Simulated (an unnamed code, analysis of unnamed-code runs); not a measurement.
**SiO2 (P3_121): V_O (F centre), q = +2**

Aim: the structure, spin and electronic states of V_O (F centre) in SiO2 (P3_121) with charge +2. The model is a cell of 72 host atoms with 1 O taken out.

Main program and level: unnamed code; plane-wave PAW DFT, LDA; relaxation and single points of a defect supercell at fixed charge in a uniform background.

### Step 1. The starting structure

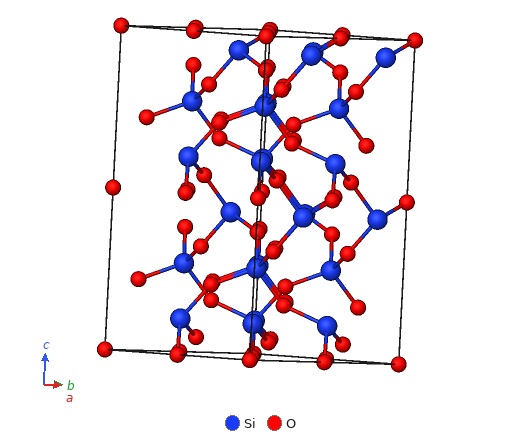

The starting structure, seen slightly off an axis (silicon blue, oxygen red). Bonds to atoms that aren't drawn are left out. Some periodic images of atoms are drawn too.

The cell holds 71 atoms: 24 Si and 47 O. Cell: a = 9.736 Å, b = 9.736 Å, c = 10.733 Å, α = 90.0°, β = 90.0°, γ = 120.0°. It derives from SiO2 (space group P3_121). Nearest the centre at fractional (0.294, 0.432, 0.556): Si12 at 1.61 Å, Si27 at 1.61 Å, O30 at 2.61 Å, O13 at 2.61 Å, O6 at 2.62 Å, O31 at 2.63 Å, O17 at 2.65 Å, O7 at 2.65 Å. The cell carries charge +2.

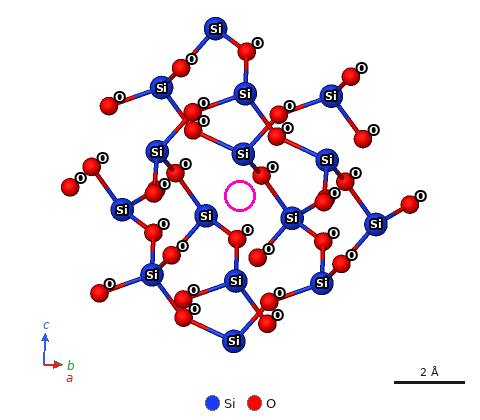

The atoms within 5 Å of the centre. A ring marks the centre wherever it is empty. Bonds to atoms that aren't drawn are left out.

Structure file:

```xyz
71
Lattice="9.7358 0.0000 0.0000 -4.8679 8.4314 0.0000 0.0000 0.0000 10.7330" Properties=species:S:1:pos:R:3 pbc="T T T"
Si    2.2631    0.0000    1.7888
Si   -1.1316    1.9599    3.5777
Si    1.3024    2.2558    0.0000
O     1.3305    1.1629    1.1859
O     3.1955    0.5708    2.9747
O     2.7758    2.4820    4.7635
O     0.3419    1.7337    4.1806
O    -1.1034    3.0528    2.3918
O     0.7616    3.6449    0.6029
Si    2.2631    0.0000    7.1553
Si   -1.1316    1.9599    8.9441
Si    1.3024    2.2558    5.3665
O     1.3305    1.1629    6.5524
O     3.1955    0.5708    8.3412
O     2.7758    2.4820   10.1300
O     0.3419    1.7337    9.5471
O    -1.1034    3.0528    7.7582
Si   -0.1708    4.2157    1.7888
Si   -3.5655    6.1756    3.5777
Si   -1.1316    6.4715    0.0000
O    -1.1034    5.3786    1.1859
O     0.7616    4.7865    2.9747
O     0.3419    6.6977    4.7635
O    -2.0921    5.9494    4.1806
O    -3.5374    7.2685    2.3918
O    -1.6724    7.8606    0.6029
Si   -0.1708    4.2157    7.1553
Si   -3.5655    6.1756    8.9441
Si   -1.1316    6.4715    5.3665
O    -1.1034    5.3786    6.5524
O     0.7616    4.7865    8.3412
O     0.3419    6.6977   10.1300
O    -2.0921    5.9494    9.5471
O    -3.5374    7.2685    7.7582
O    -1.6724    7.8606    5.9694
Si    7.1310    0.0000    1.7888
Si    3.7363    1.9599    3.5777
Si    6.1703    2.2558    0.0000
O     6.1984    1.1629    1.1859
O     8.0634    0.5708    2.9747
O     7.6437    2.4820    4.7635
O     5.2097    1.7337    4.1806
O     3.7644    3.0528    2.3918
O     5.6295    3.6449    0.6029
Si    7.1310    0.0000    7.1553
Si    3.7363    1.9599    8.9441
Si    6.1703    2.2558    5.3665
O     6.1984    1.1629    6.5524
O     8.0634    0.5708    8.3412
O     7.6437    2.4820   10.1300
O     5.2097    1.7337    9.5471
O     3.7644    3.0528    7.7582
O     5.6295    3.6449    5.9694
Si    4.6971    4.2157    1.7888
Si    1.3024    6.1756    3.5777
Si    3.7363    6.4715    0.0000
O     3.7644    5.3786    1.1859
O     5.6295    4.7865    2.9747
O     5.2097    6.6977    4.7635
O     2.7758    5.9494    4.1806
O     1.3305    7.2685    2.3918
O     3.1955    7.8606    0.6029
Si    4.6971    4.2157    7.1553
Si    1.3024    6.1756    8.9441
Si    3.7363    6.4715    5.3665
O     3.7644    5.3786    6.5524
O     5.6295    4.7865    8.3412
O     5.2097    6.6977   10.1300
O     2.7758    5.9494    9.5471
O     1.3305    7.2685    7.7582
O     3.1955    7.8606    5.9694
```

Screening for the image-charge correction: ε∞ = (2.48, 2.48, 2.52), ε0 = (4.62, 4.62, 4.84), from a response run on this crystal (DFPT, PBEsol) at that run's own cell.

The cell's shortest repeat is 9.7 Å.

### Step 2. Relaxing the atoms, LDA

Each atom starts 0.05 Å or so off its site in a random direction. Forces are taken at the zone centre alone. The cell holds 2 electrons fewer than the neutral one, with a uniform background that keeps it neutral on the whole.

qp2.relax_smeared/input.yaml

```yaml
crystal:
  lattice:
    - [4.86787855, 0.0, 0.0]
    - [-2.43393927, 4.21570649, 0.0]
    - [0.0, 0.0, 5.36648078]
  atoms:
    - { symbol: Si, position: [0.46491166, 0.0, 0.33333333] }
    - { symbol: Si, position: [0.0, 0.46491166, 0.66666667] }
    - { symbol: Si, position: [0.53508834, 0.53508834, 0.0] }
    - { symbol: O, position: [0.41124689, 0.27585145, 0.22098078] }
    - { symbol: O, position: [0.72414855, 0.13539543, 0.55431411] }
    - { symbol: O, position: [0.86460457, 0.58875311, 0.88764744] }
    - { symbol: O, position: [0.27585145, 0.41124689, 0.77901922] }
    - { symbol: O, position: [0.13539543, 0.72414855, 0.44568589] }
    - { symbol: O, position: [0.58875311, 0.86460457, 0.11235256] }
  supercell: [2, 2, 2]
  defects: [{ vacancy: 17 }]
total_charge: 2
basis:
  ecutwfc: 420
  xc_grid: 2
hamiltonian:
  xc: lda
kpoints:
  mp_grid: { grid: [1, 1, 1] }
scf:
  occupations: { method: fermi_dirac, width: 0.01 }
  max_iter: 100
output:
  forces: true
  charged_corrections: { epsilon: [2.48, 2.48, 2.52], static_epsilon: [4.62, 4.62, 4.84] }
relax:
  f_tol: 0.01
  max_steps: 80
  random_displacement: { amplitude: 0.05, seed: 4900 }
checkpoint:
  write: "../qp2.relax_smeared.run"
  compress: false
  write_wavefunctions: true
  write_every: 100000
```

The run is started by

```bash
> dft run input.yaml --threads 8 --pin off --max-ram 14131MiB --backend cpu --events-out ev --progress --plain --runs-dir out
```

Numbers of over 12 decimals in the logs are rounded to 6 here.

The program printed:

```text
[... repeated set-up lines and file paths are left out, and long positions are rounded to six places ...]
Engine: dft, aarch64-unknown-linux-gnu
Pseudopotentials: kind: paw
Pseudopotential: Si, paw, valence charge 4, recommended cutoff 420 eV (normal), Si.paw
Pseudopotential: O, paw, valence charge 6, recommended cutoff 420 eV (normal), O.paw
Functional definition: SPW92
  exchange = slater_x
  correlation = pw_c
Crystal: 71 atoms, lattice volume = 881.028 Å³
Basis set: ecut = 420 eV, 17231 PW (Γ), exchange–correlation on 144×144×144 points (8 copies of the dense FFT grid, shifted against one another)
Bands: 259, of which v1, the nominal top of the filled ones, is band 188 counted from 1 (187 counted from 0)
Symmetry: 1 space group operations
k-points: 1
Non-local potential: Si, projectors of the file, l = 0: 2, l = 1: 2, l = 2: 2
Non-local potential: O, projectors of the file, l = 0: 2, l = 1: 2, l = 2: 1
PAW form: soft (Blöchl's): semilocal exchange-correlation on the pseudo side does not see the compensation charge
PAW frozen core: Si, regenerated for the run's functional, and the local potential with it (the file was generated under x = pbe(κ = 0.804, μ = 0.219515), c = pbe(β = 0.066725))
PAW frozen core: O, regenerated for the run's functional, and the local potential with it (the file was generated under x = pbe(κ = 0.804, μ = 0.219515), c = pbe(β = 0.066725))
PAW one-centre angular grid: Si, 110 points (default); XC on 64 Gauss nodes
PAW one-centre angular grid: O, 110 points (default); XC on 64 Gauss nodes
Initial density: superposition of atomic densities (neutral atoms scaled as one to the charged cell's electrons: chi_scale 0, normalization atom), corrected by the library's trained network
Initial wavefunctions: pseudopotential atomic-orbital guess
Functional: x = slater, c = lda
SCF iter   1: F=—  HF=-40792.004297 eV  |F-HF|=—  |Δ(HF+E_count)|=         —  Δρ=1.58e-2  dr2=9.54e0  ethr=1.77e-3  ⟨swp⟩=6.0  Hψ=1161  notcnv=0  defer=45
preconditioner: auto → Resta (q_TF=auto, 2.367 Å⁻¹)  ε∞=3.2  [insulator: Δε(μ)=1.558 eV  Ē_g=16.508 eV  σ=0.010 eV  W_gap=1.00  n_scr=212 (ndim 8)  ℏωp=24.3 eV  f_vac=0.097  D(μ)=0.00/eV (n_scr^D=0)  ε∞_Penn≈3.2]
SCF iter   2: F=—  HF=-40789.970661 eV  |F-HF|=—  |Δ(HF+E_count)|=    2.03e0  Δρ=2.44e-2  dr2=1.01e1  ethr=1.77e-3  ⟨swp⟩=3.0  Hψ=313  notcnv=0  defer=66
SCF iter   3: F=—  HF=-40790.330391 eV  |F-HF|=—  |Δ(HF+E_count)|=   3.60e-1  Δρ=1.54e-2  dr2=4.75e0  ethr=1.77e-3  ⟨swp⟩=3.0  Hψ=303  notcnv=0  defer=66
SCF iter   4: F=—  HF=-40789.814679 eV  |F-HF|=—  |Δ(HF+E_count)|=   5.16e-1  Δρ=1.03e-2  dr2=1.65e0  ethr=1.26e-3  ⟨swp⟩=2.0  Hψ=198  notcnv=0  defer=66
SCF iter   5: F=—  HF=-40789.630525 eV  |F-HF|=—  |Δ(HF+E_count)|=   1.84e-1  Δρ=8.31e-3  dr2=1.46e0  ethr=4.39e-4  ⟨swp⟩=2.0  Hψ=302  notcnv=0  defer=66
SCF iter   6: F=—  HF=-40789.696402 eV  |F-HF|=—  |Δ(HF+E_count)|=   6.59e-2  Δρ=1.92e-2  dr2=6.83e0  ethr=3.89e-4  ⟨swp⟩=2.0  Hψ=197  notcnv=0  defer=66  recentre
SCF iter   7: F=—  HF=-40789.569211 eV  |F-HF|=—  |Δ(HF+E_count)|=   1.27e-1  Δρ=7.67e-3  dr2=1.03e0  ethr=3.89e-4  ⟨swp⟩=1.0  Hψ=193  notcnv=0  defer=66
SCF iter   8: F=—  HF=-40789.557491 eV  |F-HF|=—  |Δ(HF+E_count)|=   1.17e-2  Δρ=6.64e-3  dr2=1.06e0  ethr=2.74e-4  ⟨swp⟩=1.0  Hψ=298  notcnv=0  defer=66
SCF iter   9: F=—  HF=-40789.521547 eV  |F-HF|=—  |Δ(HF+E_count)|=   3.59e-2  Δρ=5.34e-3  dr2=6.74e-1  ethr=2.74e-4  ⟨swp⟩=1.0  Hψ=193  notcnv=0  defer=66
SCF iter  10: F=—  HF=-40789.508216 eV  |F-HF|=—  |Δ(HF+E_count)|=   1.33e-2  Δρ=3.96e-3  dr2=2.17e-1  ethr=1.79e-4  ⟨swp⟩=1.0  Hψ=193  notcnv=0  defer=66
SCF iter  11: F=—  HF=-40789.498305 eV  |F-HF|=—  |Δ(HF+E_count)|=   9.91e-3  Δρ=2.67e-3  dr2=1.60e-1  ethr=5.76e-5  ⟨swp⟩=1.0  Hψ=193  notcnv=0  defer=66
SCF iter  12: F=—  HF=-40789.493412 eV  |F-HF|=—  |Δ(HF+E_count)|=   4.89e-3  Δρ=2.52e-3  dr2=9.21e-2  ethr=4.24e-5  ⟨swp⟩=1.0  Hψ=193  notcnv=0  defer=66
SCF iter  13: F=—  HF=-40789.491423 eV  |F-HF|=—  |Δ(HF+E_count)|=   1.99e-3  Δρ=2.27e-3  dr2=1.12e-1  ethr=2.45e-5  ⟨swp⟩=2.0  Hψ=194  notcnv=0  defer=66
SCF iter  14: F=—  HF=-40789.494871 eV  |F-HF|=—  |Δ(HF+E_count)|=   3.45e-3  Δρ=4.78e-3  dr2=3.42e-1  ethr=2.45e-5  ⟨swp⟩=1.0  Hψ=193  notcnv=0  defer=66  recentre
SCF iter  15: F=—  HF=-40789.489193 eV  |F-HF|=—  |Δ(HF+E_count)|=   5.68e-3  Δρ=1.44e-3  dr2=4.41e-2  ethr=2.45e-5  ⟨swp⟩=1.0  Hψ=298  notcnv=0  defer=66
SCF iter  16: F=—  HF=-40789.488008 eV  |F-HF|=—  |Δ(HF+E_count)|=   1.19e-3  Δρ=1.02e-3  dr2=2.46e-2  ethr=1.17e-5  ⟨swp⟩=1.0  Hψ=193  notcnv=0  defer=66
SCF iter  17: F=—  HF=-40789.487356 eV  |F-HF|=—  |Δ(HF+E_count)|=   6.52e-4  Δρ=1.92e-4  dr2=4.31e-4  ethr=6.55e-6  ⟨swp⟩=1.0  Hψ=193  notcnv=0  defer=66
SCF iter  18: F=—  HF=-40789.487594 eV  |F-HF|=—  |Δ(HF+E_count)|=   2.38e-4  Δρ=1.25e-4  dr2=2.11e-4  ethr=1.15e-7  ⟨swp⟩=1.0  Hψ=193  notcnv=0  defer=66
SCF iter  19: F=—  HF=-40789.487585 eV  |F-HF|=—  |Δ(HF+E_count)|=   9.23e-6  Δρ=4.45e-5  dr2=3.49e-5  ethr=5.60e-8  ⟨swp⟩=1.0  Hψ=193  notcnv=0  defer=66
SCF iter  20: F=—  HF=-40789.487587 eV  |F-HF|=—  |Δ(HF+E_count)|=   2.13e-6  Δρ=8.48e-5  dr2=1.16e-4  ethr=9.28e-9  ⟨swp⟩=2.0  Hψ=194  notcnv=0  defer=66  recentre
SCF iter  21: F=—  HF=-40789.487584 eV  |F-HF|=—  |Δ(HF+E_count)|=   3.11e-6  Δρ=4.54e-5  dr2=2.86e-5  ethr=9.28e-9  ⟨swp⟩=2.0  Hψ=194  notcnv=0  defer=66
SCF iter  22: F=—  HF=-40789.487583 eV  |F-HF|=—  |Δ(HF+E_count)|=   7.06e-7  Δρ=2.21e-5  dr2=8.27e-6  ethr=7.60e-9  ⟨swp⟩=1.0  Hψ=193  notcnv=0  defer=66
SCF iter  23: F=—  HF=-40789.487584 eV  |F-HF|=—  |Δ(HF+E_count)|=   7.16e-7  Δρ=4.28e-5  dr2=3.11e-5  ethr=2.20e-9  ⟨swp⟩=2.0  Hψ=194  notcnv=0  defer=66  recentre
SCF iter  24: F=-40789.487583 eV  HF=-40789.487583 eV  |F-HF|=1.69e-7  |Δ(HF+E_count)|=   9.23e-7  Δρ=4.02e-6  dr2=2.31e-7  ethr=6.65e-10  ⟨swp⟩=2.0  Hψ=642  notcnv=0
SCF 1 converged in 24 iterations: F = -40789.487583 eV  dr2 = 2.31e-7
  greatest PAW one-centre occupation: 0.864 electrons in one spin orbital (limit 2), on the O atom at site 6 (counted from 0), in its partial waves of l = 0
relax step   1: F+E_penalty+E_count = -40789.48758270 eV  Δ(F+E_penalty+E_count) = +0.000e0 eV  max|allowed force component| = 3.742e0 eV/Å  Δτ_max = 0.0000 Å  (24 SCF iters, dr2 threshold 2.50e-6 eV, accepted)
[... the SCF cycles and remarks between the steps are left out from here to the last step ...]
relax step   2: F+E_penalty+E_count = -40791.12718911 eV  Δ(F+E_penalty+E_count) = -1.640e0 eV  max|allowed force component| = 2.487e0 eV/Å  Δτ_max = 0.0462 Å  (14 SCF iters, dr2 threshold 1.00e-4 eV, accepted)
relax step   3: F+E_penalty+E_count = -40793.15354170 eV  Δ(F+E_penalty+E_count) = -2.026e0 eV  max|allowed force component| = 1.915e0 eV/Å  Δτ_max = 0.2000 Å  (8 SCF iters, dr2 threshold 1.00e-4 eV, accepted)
relax step   4: F+E_penalty+E_count = -40794.14974465 eV  Δ(F+E_penalty+E_count) = -9.962e-1 eV  max|allowed force component| = 1.905e0 eV/Å  Δτ_max = 0.2000 Å  (6 SCF iters, dr2 threshold 1.00e-4 eV, accepted)
relax step   5: F+E_penalty+E_count = -40794.84733450 eV  Δ(F+E_penalty+E_count) = -6.976e-1 eV  max|allowed force component| = 1.026e0 eV/Å  Δτ_max = 0.2000 Å  (6 SCF iters, dr2 threshold 1.00e-4 eV, accepted)
relax step   6: F+E_penalty+E_count = -40795.21647614 eV  Δ(F+E_penalty+E_count) = -3.691e-1 eV  max|allowed force component| = 5.744e-1 eV/Å  Δτ_max = 0.2000 Å  (6 SCF iters, dr2 threshold 1.00e-4 eV, accepted)
relax step   7: F+E_penalty+E_count = -40795.41755378 eV  Δ(F+E_penalty+E_count) = -2.011e-1 eV  max|allowed force component| = 5.041e-1 eV/Å  Δτ_max = 0.2000 Å  (6 SCF iters, dr2 threshold 9.58e-5 eV, accepted)
relax step   8: F+E_penalty+E_count = -40795.63578660 eV  Δ(F+E_penalty+E_count) = -2.182e-1 eV  max|allowed force component| = 6.042e-1 eV/Å  Δτ_max = 0.1944 Å  (6 SCF iters, dr2 threshold 7.97e-5 eV, accepted)
relax step   9: F+E_penalty+E_count = -40795.91752900 eV  Δ(F+E_penalty+E_count) = -2.817e-1 eV  max|allowed force component| = 8.872e-1 eV/Å  Δτ_max = 0.2000 Å  (6 SCF iters, dr2 threshold 1.00e-4 eV, accepted)
relax step  10: F+E_penalty+E_count = -40795.92774948 eV  Δ(F+E_penalty+E_count) = -1.022e-2 eV  max|allowed force component| = 1.565e0 eV/Å  Δτ_max = 0.1983 Å  (6 SCF iters, dr2 threshold 1.00e-4 eV, accepted)
relax step  11: F+E_penalty+E_count = -40796.17528089 eV  Δ(F+E_penalty+E_count) = -2.475e-1 eV  max|allowed force component| = 3.195e-1 eV/Å  Δτ_max = 0.2000 Å  (6 SCF iters, dr2 threshold 1.00e-4 eV, accepted)
relax step  12: F+E_penalty+E_count = -40796.19975417 eV  Δ(F+E_penalty+E_count) = -2.447e-2 eV  max|allowed force component| = 8.891e-2 eV/Å  Δτ_max = 0.0731 Å  (7 SCF iters, dr2 threshold 6.38e-6 eV, accepted)
relax step  13: F+E_penalty+E_count = -40796.20350411 eV  Δ(F+E_penalty+E_count) = -3.750e-3 eV  max|allowed force component| = 3.566e-2 eV/Å  Δτ_max = 0.0319 Å  (7 SCF iters, dr2 threshold 4.94e-7 eV, accepted)
relax step  14: F+E_penalty+E_count = -40796.20445558 eV  Δ(F+E_penalty+E_count) = -9.515e-4 eV  max|allowed force component| = 2.437e-2 eV/Å  Δτ_max = 0.0266 Å  (8 SCF iters, accepted)
SCF iter   1: F=—  HF=-40796.204773 eV  |F-HF|=—  |Δ(HF+E_count)|=         —  Δρ=4.31e-4  dr2=1.03e-3  ethr=2.87e-6  ⟨swp⟩=5.0  Hψ=614  notcnv=0  defer=67
SCF iter   2: F=—  HF=-40796.204509 eV  |F-HF|=—  |Δ(HF+E_count)|=   2.64e-4  Δρ=2.28e-4  dr2=2.87e-4  ethr=2.75e-7  ⟨swp⟩=1.0  Hψ=298  notcnv=0  defer=67
SCF iter   3: F=—  HF=-40796.204374 eV  |F-HF|=—  |Δ(HF+E_count)|=   1.35e-4  Δρ=6.48e-5  dr2=2.53e-5  ethr=7.62e-8  ⟨swp⟩=2.0  Hψ=333  notcnv=0  defer=67
SCF iter   4: F=—  HF=-40796.204654 eV  |F-HF|=—  |Δ(HF+E_count)|=   2.80e-4  Δρ=1.71e-5  dr2=1.43e-6  ethr=6.73e-9  ⟨swp⟩=2.0  Hψ=373  notcnv=0  defer=67
SCF iter   5: F=—  HF=-40796.204654 eV  |F-HF|=—  |Δ(HF+E_count)|=   8.63e-9  Δρ=4.74e-6  dr2=1.64e-7  ethr=3.81e-10  ⟨swp⟩=2.0  Hψ=379  notcnv=0  defer=67
SCF iter   6: F=-40796.204654 eV  HF=-40796.204654 eV  |F-HF|=9.09e-9  |Δ(HF+E_count)|=   2.18e-8  Δρ=1.83e-6  dr2=2.62e-8  ethr=2.66e-11  ⟨swp⟩=4.0  Hψ=774  notcnv=0
SCF 15 converged in 6 iterations: F = -40796.204654 eV  dr2 = 2.62e-8
relax step  15: F+E_penalty+E_count = -40796.20465429 eV  Δ(F+E_penalty+E_count) = -1.987e-4 eV  max|allowed force component| = 5.384e-3 eV/Å  Δτ_max = 0.0059 Å  (6 SCF iters, accepted)
NSCF: frozen V_eff on 1 k-points
the band table was solved once a step of the walk had ended and its energy, with any forces and stress, was formed, with the checks that follow a solve (1272 applications of the Hamiltonian). They found nothing against the state; [...]
SCF converged after 6 iterations
Free energy (F): -40796.204654 eV
Harris-Foulkes:  -40796.204654 eV  (|F-HF|=9.09e-9)
Internal energy: -40796.204654 eV  (E = F + TS)
E sigma→0 (E₀):  -40796.204654 eV
Fermi energy:    4.811698 eV
--- Per-component energies (eV) ---
  E_band       = -1673.931785
  E_kinetic    = 9408.524977
  E_local      = -23498.227410  (includes V_loc(G=0)·N_el)
  E_nonlocal   = 2957.950670
  E_hartree    = 8424.624661
  E_xc         = -4730.839961
  E_vxc        = -5525.954577  (∫ρ·V_xc dr)
  E_paw        = -18640.718684  (= ΣΔE_a)
  E_vpaw       = -1865.603691  (= ΣTr[D̂ρ^β])
  E_aug_tail   = 0.124119  (compensation charges beyond the density's cutoff)
  E_ewald      = -14724.222273
  E_core_change = 6.579247  (= ΣΔE_core)
  E_smearing   = -0.000000  (= −TS)
  E_closure    = 0.000000  (closes the sum)
  E_deformation_potential = 24.277953  (in the stress; not in F)
  Σ components = -40796.204654   (vs F -40796.204654, Δ=0.00e0)
--- Forces (eV/Å), atoms counted from 1 ---
  atom   1  Si    -0.00008460    -0.00073347    -0.00212481
  atom   2  Si    -0.00139550    -0.00025342     0.00094657
  [... 3 atoms left out ...]
  atom   6  O     -0.00538407    -0.00306324     0.00157917
  atom   7  O      0.00227200    -0.00102348     0.00116048
  [... 4 atoms left out ...]
  atom  12  Si     0.00263428     0.00118505     0.00174372
  atom  13  O      0.00092076     0.00136028    -0.00429007
  [... 3 atoms left out ...]
  atom  17  O      0.00119750     0.00225176    -0.00028505
  [... 4 atoms left out ...]
  atom  22  O      0.00010224    -0.00037016    -0.00060863
  [... 4 atoms left out ...]
  atom  27  Si     0.00024074    -0.00199437     0.00106532
  [... 2 atoms left out ...]
  atom  30  O     -0.00001859    -0.00000045    -0.00082084
  atom  31  O     -0.00077481     0.00069823    -0.00038890
  [... 9 atoms left out ...]
  atom  41  O      0.00185207    -0.00050194    -0.00067715
  [... 30 atoms left out ...]
  max |Σ_I F_I| component: 2.73e-5 eV/Å
--- Charged-cell corrections in eV (Makov–Payne, q = +2.000 e, ε = [4.620, 4.620, 4.840]) ---
  F (periodic)     = -40796.204654  (uncorrected; the corrections below are reported, never added to it)
  E_corr1          = +1.817974  (monopole, q²α_M/2ε̄L, of the cell on which ε is isotropic)
  F Makov-Payne    = -40794.386680  (F + E_corr1; no measured alignment; for a localised charge, not one spread in a band: unchecked)
  no potential alignment in this run, which stands beside a crystal: run the host's input off dft write-host-input, and read the two finished runs by dft place-levels (neither reads a slab, a wire or a sheet, whose cell leaves a vacuum)
--- Band table (eV) ---
  k-point 0: bands = ["-17.4976", "-17.1300", "-16.6356", "-16.4626", [... 251 left out ...] "13.8926", "13.9379", "13.9793", "14.0013"]
--- Relaxed structure (15 steps of the walk, 15 accepted, 0 SCFs on fresh bases) ---
  F+E_penalty+E_count = -40796.20465429 eV   max|allowed force component| = 5.384e-3 eV/Å
  atoms:
    - { symbol: Si, position: [0.219905, -0.011913, 0.155083] }
    - { symbol: Si, position: [-0.012085, 0.226154, 0.328210] }
    [... 3 atoms left out ...]
    - { symbol: O, position: [0.421574, 0.266632, 0.430826] }
    - { symbol: O, position: [0.122604, 0.192206, 0.390068] }
    [... 4 atoms left out ...]
    - { symbol: Si, position: [0.247811, 0.193272, 0.478799] }
    - { symbol: O, position: [0.208832, 0.151528, 0.620827] }
    [... 3 atoms left out ...]
    - { symbol: O, position: [0.063908, 0.398246, 0.747322] }
    [... 4 atoms left out ...]
    - { symbol: O, position: [0.347077, 0.566285, 0.287552] }
    [... 4 atoms left out ...]
    - { symbol: Si, position: [0.194038, 0.580488, 0.747155] }
    [... 2 atoms left out ...]
    - { symbol: O, position: [0.197151, 0.669541, 0.622636] }
    - { symbol: O, position: [0.360928, 0.599260, 0.785408] }
    [... 9 atoms left out ...]
    - { symbol: O, position: [0.931682, 0.298419, 0.437864] }
    [... 30 atoms left out ...]
```

Elapsed: 37 s, on 8 threads of Arm Neoverse V2, shared host; peak memory 0.96 GiB.

[end of part 1 of 2]

[Logs are printed without paths, hosts, clocks, repeated set-up lines and the standing remarks that a program may print on its own settings, such as how far it seeks lower states.]

[Hosts, paths, dates, database ids (printed as entryN), source tags and the programs' standing remarks are cut or masked in the printed files.]

[A defect's name tells the site on which it was built; relaxed atoms can leave that site.]

[For some hosts the program warned that the k-mesh of the response run may be too coarse for force constants and the static dielectric constant; such warnings are not shown here.]
